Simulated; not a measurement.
Single-point calculation, with input and output: CH₅ClO₂Si

CH₅ClO₂Si, SMILES OC(O)[SiH2]Cl, computed with RKS revPBE0/def2-SVPD.

The geometry comes from this level: PBE0-D4/def2-TZVP.

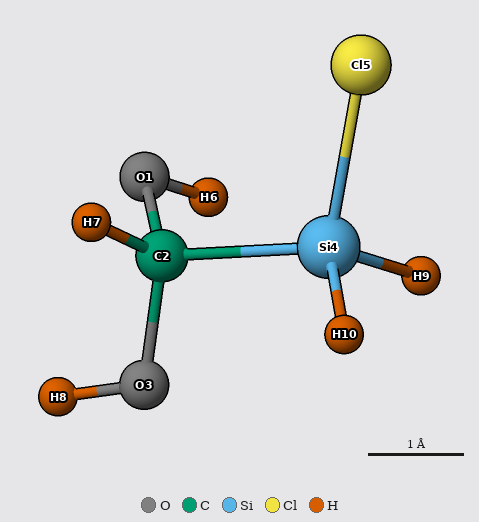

The structure as given in the input (ball-and-stick view, seen at a tilt; atoms are numbered from 1 in the order of the input).

The input
```yaml
crystal:
  periodic: [false, false, false]
  atoms:
    - {symbol: O, position_ang: [-0.228909, -0.990367, 1.334924]}
    - {symbol: C, position_ang: [0.496665, -0.360530, 0.313219]}
    - {symbol: O, position_ang: [0.827620, -1.240615, -0.731034]}
    - {symbol: Si, position_ang: [-0.455006, 1.057538, -0.532387]}
    - {symbol: Cl, position_ang: [-0.852392, 2.510006, 0.862639]}
    - {symbol: H, position_ang: [-1.068390, -1.293748, 0.972945]}
    - {symbol: H, position_ang: [1.395037, 0.021839, 0.813502]}
    - {symbol: H, position_ang: [1.387273, -1.940555, -0.376813]}
    - {symbol: H, position_ang: [-1.747882, 0.518592, -1.024097]}
    - {symbol: H, position_ang: [0.329185, 1.666741, -1.629799]}
basis:
  gaussian: {orbitals: def2-SVPD, fitting: {mean_field: cc-pVTZ-jkfit}}
hamiltonian: {xc: {name: revPBE0}}
```

Launch command:
```bash
dft run in.yaml --threads 4 --pin off --events-out ev --progress --plain --max-ram 10444MiB
```

What the program printed
```
Functional definition: revPBE0
  name "revPBE0"
  cite "Zhang & Yang, Phys. Rev. Lett. 80, 890 (1998) doi:10.1103/PhysRevLett.80.890"
  cite "Adamo & Barone, J. Chem. Phys. 110, 6158 (1999) doi:10.1063/1.478522"
  cite "Perdew, Burke & Ernzerhof, Phys. Rev. Lett. 77, 3865 (1996) doi:10.1103/PhysRevLett.77.3865"
  parameter a = 0.25
  parameter kappa = 1.245
  parameter beta = 0.06672455060314922
  exchange = (1 - a)*pbe_x(kappa = kappa, mu = beta*pi^2/3) + a*exact_x
  correlation = pbe_c(beta = beta)
629 factors; integrals over basis functions are off by at most 2.6e-1 eV
mean field evaluation 1: about -25593.1861 eV, gradient 5.3e1 eV
mean field evaluation 2: about -25587.5116 eV, gradient 7.6e1 eV
mean field evaluation 4: about -25598.2076 eV, gradient 2.1e0 eV
mean field evaluation 8: about -25598.2192 eV, gradient 4.8e-2 eV
mean field -25598.21925090 eV, -940.7172063743 hartree, gradient 3.2e-5 eV, S^2 0.000000; 0 other end points of the search recorded, 0 dependent functions left out
reference -25598.21930229 eV, -940.7172082628 hartree; 29, 29 occupied and 128, 128 virtual orbitals, 629 factors
Total energy: -25598.21930229 eV, -940.7172082628 hartree
```

Summary

```tsv
quantity	value
outcome	converged
total energy	−25598.2193 eV
SCF solution under orbital rotations	stable
hardware	4 threads of Arm Neoverse V2, 23 GiB of memory available, shared host
wall time	1.4 s (CPU time 5 s)
peak memory	0.24 GiB
```
